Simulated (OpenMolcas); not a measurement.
Run report: CH6GeO (charge +1), single-point calculation (part 1 of 2)

- system: CH6GeO, charge +1, multiplicity 2
- method: B3LYP/6-31G*, UKS (OpenMolcas 26.06)

The geometry is that of the parent species in another charge or spin state. The geometry comes from this level: PBE0-D4/def2-TZVP.

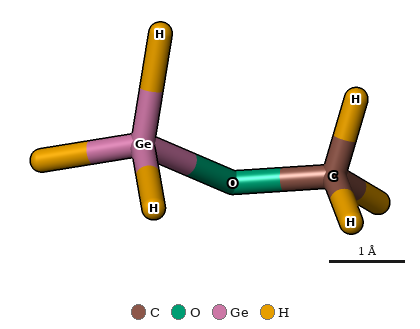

Figure 1. The input geometry (stick view, seen at a tilt). Sticks mark near contacts. Bond lengths as drawn: C–H 1.09 to 1.10 Å, C–O 1.41 Å, Ge–H 1.53 to 1.54 Å and Ge–O 1.78 Å.

The input
```
&GATEWAY
  BasLib=$CurrDir
  Coord
  9
  angstrom
  C       -0.461600       0.939500      -0.879600
  O       -0.657300      -0.383600      -0.447300
  Ge       0.409500      -1.004400       0.834300
  H       -1.194400       1.152600      -1.661500
  H        0.540900       1.094500      -1.301500
  H       -0.607700       1.666800      -0.069200
  H        1.870200      -0.939000       0.345100
  H       -0.054100      -2.444000       1.070300
  H        0.242900      -0.128600       2.092200
  Basis=6-31Gs
  Group=NoSym

&SEWARD
  GridInput
  Grid=UltraFine
  End of Grid

&SCF
  UHF
  Charge=1
  Spin=2
  KSDFT=B3LYP
  Thresholds=1e-10 1e-07 1e-07 1e-05
  PrOrbitals=1 1
```

Hardware: 1 thread of Intel Xeon (Granite Rapids), 64 GiB of memory available, shared host.

Launch command:
```bash
export MOLCAS_MEM=1860
pymolcas job.inp > job.log
```

Log
```
--- Start Module: gateway ---

                                              &GATEWAY

                       available to each process: 1.9 GB of memory, 1 thread

 Basis Set     1 Label: C.6-31GS
 Basis set is read from library:.
 basistype.tbl is not found

 Basis Set     2 Label: O.6-31GS
 Basis set is read from library:.
 basistype.tbl is not found

 Basis Set     3 Label: GE.6-31GS
 Basis set is read from library:.
 basistype.tbl is not found

 Basis Set     4 Label: H.6-31GS
 Basis set is read from library:.
 basistype.tbl is not found

++    Symmetry information:
      ---------------------

                    Character Table for C1

                             E
                    a        1  x, y, xy, Rz, z, xz, Ry, yz, Rx, I
--

++    Basis set information:
      ----------------------

      Basis set label: C.6-31GS.........

      Electronic valence basis set:
      ------------------
      Associated Effective Charge   6.000000 au
      Associated Actual Charge      6.000000 au
      Nuclear Model: Point charge

      Shell  nPrim  nBasis  Cartesian Spherical Contaminant
         s      10       3        X
         p       4       2        X
         d       1       1                 X

      Basis set label: O.6-31GS.........

      Electronic valence basis set:
      ------------------
      Associated Effective Charge   8.000000 au
      Associated Actual Charge      8.000000 au
      Nuclear Model: Point charge

      Shell  nPrim  nBasis  Cartesian Spherical Contaminant
         s      10       3        X
         p       4       2        X
         d       1       1                 X

      Basis set label: GE.6-31GS.........

      Electronic valence basis set:
      ------------------
      Associated Effective Charge  32.000000 au
      Associated Actual Charge     32.000000 au
      Nuclear Model: Point charge

      Shell  nPrim  nBasis  Cartesian Spherical Contaminant
         s      22       5        X
         p      16       4        X
         d       5       3                 X

      Basis set label: H.6-31GS.........

      Electronic valence basis set:
      ------------------
      Associated Effective Charge   1.000000 au
      Associated Actual Charge      1.000000 au
      Nuclear Model: Point charge

      Shell  nPrim  nBasis  Cartesian Spherical Contaminant
         s       4       2        X
--

++    Molecular structure info:
      -------------------------

                    ************************************************
                    **** Cartesian Coordinates / bohr, angstrom ****
                    ************************************************

     Center  Label                x              y              z                     x              y              z
        1      C1              -0.872298       1.775398      -1.662203             -0.461600       0.939500      -0.879600
        2      O2              -1.242117      -0.724899      -0.845274             -0.657300      -0.383600      -0.447300
        3      GE3              0.773843      -1.898041       1.576599              0.409500      -1.004400       0.834300
        4      H4              -2.257089       2.178098      -3.139780             -1.194400       1.152600      -1.661500
        5      H5               1.022153       2.068305      -2.459479              0.540900       1.094500      -1.301500
        6      H6              -1.148387       3.149796      -0.130769             -0.607700       1.666800      -0.069200
        7      H7               3.534166      -1.774453       0.652144              1.870200      -0.939000       0.345100
        8      H8              -0.102234      -4.618491       2.022574             -0.054100      -2.444000       1.070300
        9      H9               0.459014      -0.243019       3.953685              0.242900      -0.128600       2.092200

                    ***************************************
                    *    InterNuclear Distances / bohr    *
                    ***************************************

               1 C1            2 O2            3 GE3           4 H4            5 H5            6 H6
    1 C1       0.000000
    2 O2       2.656242        0.000000
    3 GE3      5.166601        3.362414        0.000000
    4 H4       2.064715        3.836967        6.931499        0.000000
    5 H5       2.076147        3.941391        5.664228        3.350864        0.000000
    6 H6       2.076171        3.941137        5.664867        3.350756        3.362105        0.000000
    7 H7       6.113474        5.114363        2.913636        7.971197        5.546097        6.840137
    8 H8       7.419730        4.968294        2.892620        8.802665        8.128117        8.128812
    9 H9       6.114294        5.114300        2.913547        7.972219        6.840176        5.547765

               7 H7            8 H8            9 H9
    7 H7       0.000000
    8 H8       4.815603        0.000000
    9 H9       4.764663        4.815490        0.000000

                    *******************************************
                    *    InterNuclear Distances / angstrom    *
                    *******************************************

               1 C1            2 O2            3 GE3           4 H4            5 H5            6 H6
    1 C1       0.000000
    2 O2       1.405623        0.000000
    3 GE3      2.734047        1.779313        0.000000
    4 H4       1.092600        2.030436        3.667992        0.000000
    5 H5       1.098650        2.085694        2.997380        1.773201        0.000000
    6 H6       1.098662        2.085560        2.997719        1.773143        1.779149        0.000000
    7 H7       3.235111        2.706404        1.541830        4.218176        2.934868        3.619645
    8 H8       3.926352        2.629108        1.530709        4.658170        4.301214        4.301582
    9 H9       3.235545        2.706371        1.541783        4.218716        3.619665        2.935751

               7 H7            8 H8            9 H9
    7 H7       0.000000
    8 H8       2.548307        0.000000
    9 H9       2.521351        2.548248        0.000000

                    **************************************
                    *    Valence Bond Angles / degree    *
                    **************************************
                          Atom centers                 Phi
                      2 O2       1 C1       4 H4       108.08
                      2 O2       1 C1       5 H5       112.21
                      2 O2       1 C1       6 H6       112.19
                      4 H4       1 C1       5 H5       108.04
                      4 H4       1 C1       6 H6       108.03
                      5 H5       1 C1       6 H6       108.13
                      7 H7       3 GE3      8 H8       112.07
                      7 H7       3 GE3      9 H9       109.70
                      8 H8       3 GE3      9 H9       112.07
--

            Nuclear Potential Energy            205.43532645 au

--- Stop Module: gateway /rc=_RC_ALL_IS_WELL_ ---

--- Start Module: seward ---

                                              &SEWARD

                       available to each process: 1.9 GB of memory, 1 thread

               SEWARD will generate:
                  Multipole Moment integrals up to order  2
                  Kinetic Energy integrals
                  Nuclear Attraction integrals (point charge)
                  One-Electron Hamiltonian integrals
                  Velocity integrals
                  Orbital angular momentum around (  0.2629  -1.2025   0.7779 )
                  Velocity quadrupole around (  0.2629  -1.2025   0.7779 )
                  Two-Electron Repulsion integrals

                   Integrals are discarded if absolute value <: 1.00E-14
                   Integral cutoff threshold is set to       <: 1.00E-16

            Nuclear Potential Energy            205.43532645 au

      Basis set specifications :
      Symmetry species         a
      Basis functions           72

--- Stop Module: seward /rc=_RC_ALL_IS_WELL_ ---
--- Module seward spent 1 second ---

--- Start Module: scf ---

                                                &SCF

                       available to each process: 1.9 GB of memory, 1 thread

++    Input section:
      --------------

      Header of the integral files:

      Cartesian coordinates in angstrom:
      -----------------------------------------------------
      No.  Label        X            Y            Z
      -----------------------------------------------------
       1   C1        -0.46160000   0.93950000  -0.87960000
       2   O2        -0.65730000  -0.38360000  -0.44730000
       3   GE3        0.40950000  -1.00440000   0.83430000
       4   H4        -1.19440000   1.15260000  -1.66150000
       5   H5         0.54090000   1.09450000  -1.30150000
       6   H6        -0.60770000   1.66680000  -0.06920000
       7   H7         1.87020000  -0.93900000   0.34510000
       8   H8        -0.05410000  -2.44400000   1.07030000
       9   H9         0.24290000  -0.12860000   2.09220000
      -----------------------------------------------------
      Nuclear repulsion energy =  205.43532645
--

++    Orbital specifications:
      -----------------------

      Symmetry species               1
                                     a
      Frozen orbitals                0
      Start temperature = 0.500
      End temperature   = 0.010
      Temperature Factor= 0.460
      Deleted orbitals               0
      Total number of orbitals      72
      Number of basis functions     72
--

      Molecular charge                           1.000

      Numerical integration parameters
      --------------------------------
      Radial quadrature type:                         MHL
      Size of radial grid:                            99
      Lebedev angular grid:                           41
      Angular grid pruned with the crowding factor:  1.00E+10
                                 and fading factor:  1.00E+01
      Screening threshold for integral computation:   1.00E-11
      Radial quadrature accuracy:                     1.00E-25
      Maximum batch size:                             128
      AO values are stored on disk
      The same grid will be used for all iterations.

      DFT functional specifications
      -----------------------------
      Using Libxc version: 6.2.2
      Please cite the following reference:
      S. Lehtola, C. Steigemann, M. J.T. Oliveira, and M. A.L. Marques.,  SoftwareX 7, 1–5 (2018) doi:10.1016/j.softx.2017.11.002

      * B3LYP

++    Optimization specifications:
      ----------------------------

      SCF Algorithm: Conventional USCF
      D(i)-D(i-1) density differences are used
      Number of density matrices in core                 5
      Maximum number of NDDO SCF iterations            400
      Maximum number of HF SCF iterations              400
      Threshold for SCF energy change             1.00E-10
      Threshold for density matrix                1.00E-07
      Threshold for Fock matrix                   1.00E-07
      Threshold for linear dependence             1.00E-09
      Threshold at which DIIS is turned on        1.50E-01
      Maximum depth in the DIIS procedure                5
      Maximum depth in the BFGS Hessian update          30
      Threshold at which QNR/C2DIIS is turned on  7.50E-02
      Threshold for Norm(delta) (QNR/C2DIIS)      1.00E-05
      All orbitals punched on: UHFORB
--

      Input vectors read from INPORB
      Orbital file label: *Guess orbitals

++ Convergence information
                               UHF B3LYP      iterations: Energy and convergence statistics

Iter     Tot. B3LYP      One-elec.       Two-elec.     Energy      Max Dij or  Max Fij      DNorm      TNorm      AccCon     Time
         Energy          Energy          Energy        Change      Delta Norm                                                in Sec.

 The total and one-electron energies are shifted by a value of      2000. a.u.

   1  -187.735446611 -1485.232964136  1092.062191075   0.00E+00    2.73E-01*   3.01E+00*    1.14E+01   3.21E+02   None         2.
   2  -188.199264017 -1558.342260004  1164.707669539  -4.64E-01*   2.47E-01*   4.10E-01*    6.77E+00   3.31E+02   EDIIS        1.
   3  -190.494442073 -1505.313168257  1109.383399735  -2.30E+00*   2.32E-01*   2.70E-01*    5.42E+00   3.24E+02   EDIIS        1.
   4  -191.922105637 -1529.913171813  1132.555739727  -1.43E+00*   2.00E-01*   2.19E-01*    5.20E+00   3.27E+02   EDIIS        1.
   5  -193.048966044 -1525.166361253  1126.682068761  -1.13E+00*   3.15E-01*   1.61E-01*    2.39E+00   3.26E+02   EDIIS        1.
   6  -193.066206317 -1525.343592002  1126.842059236  -1.72E-02*   2.19E-01*   7.37E-02*    1.36E+00   3.26E+02   EDIIS        1.
   7  -193.297190855 -1523.233638449  1124.501121146  -2.31E-01*   7.03E-01*   8.60E-02*    8.66E-01   3.26E+02   EDIIS        1.
   8  -193.156608893 -1527.152896726  1128.560961384   1.41E-01*   1.09E-01*   4.84E-02*    1.12E+00   3.27E+02   EDIIS        1.
   9  -193.313346681 -1525.637960449  1126.889287319  -1.57E-01*   1.27E-01*   2.36E-02*    3.69E-01   3.26E+02   EDIIS        1.
  10  -193.323230452 -1524.235927483  1125.477370582  -9.88E-03*   3.53E-02*   1.55E-02*    1.45E-01   3.26E+02   EDIIS        1.

       Fermi aufbau procedure completed!
      nOcc(alpha)=   26
      nOcc(beta) =   25
```

Run time: the OpenMolcas run behind this (9 atoms in its input) took 29 s (wall time) on one thread of Intel Xeon 6975P-C (Granite Rapids). The machine was shared with other jobs, which can slow a run.
